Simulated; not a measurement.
# Bands of RuP₂ along high-symmetry lines

RuP₂, orthorhombic, space group Pnnm (No. 58), with a = 5.117 Å, b = 5.891 Å and c = 2.871 Å. The plot shows bands calculated with the LDA functional (a plane-wave cutoff of 420 eV and 4 × 4 × 8 k-points). Dots are the computed points. Zero is the top of the valence band.

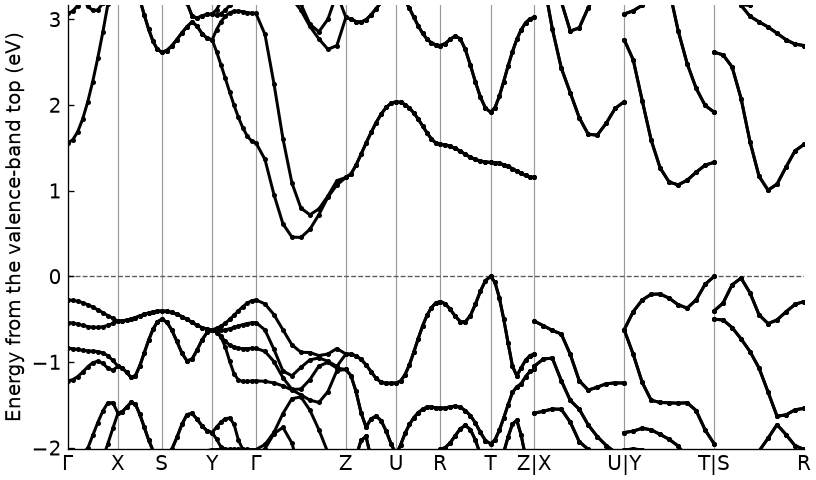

## Questions

1. Where on the path does the valence band peak?
2. Where is the bottom of the conduction band?
3. Is the gap on this path direct, and how large is it?

## Answers

1. At T.
2. Between Z and Γ (about 50 % of the way from Z).
3. Indirect, 0.46 eV; the smallest vertical gap is 1.24 eV.

LDA as a rule gives too small a gap, so the measured one is probably larger. The run leaves out spin–orbit coupling, which splits some of these bands by up to a few tenths of an eV.

Run time: 8.7 s on 1 × NVIDIA H100 80GB HBM3 (shared by up to 6 runs) with 2 threads of AMD EPYC 7R13 (Zen 3), shared host (SCF and bands, LDA, P2Ru, 6 atoms, k-mesh 4×4×8, cutoff 420 eV).
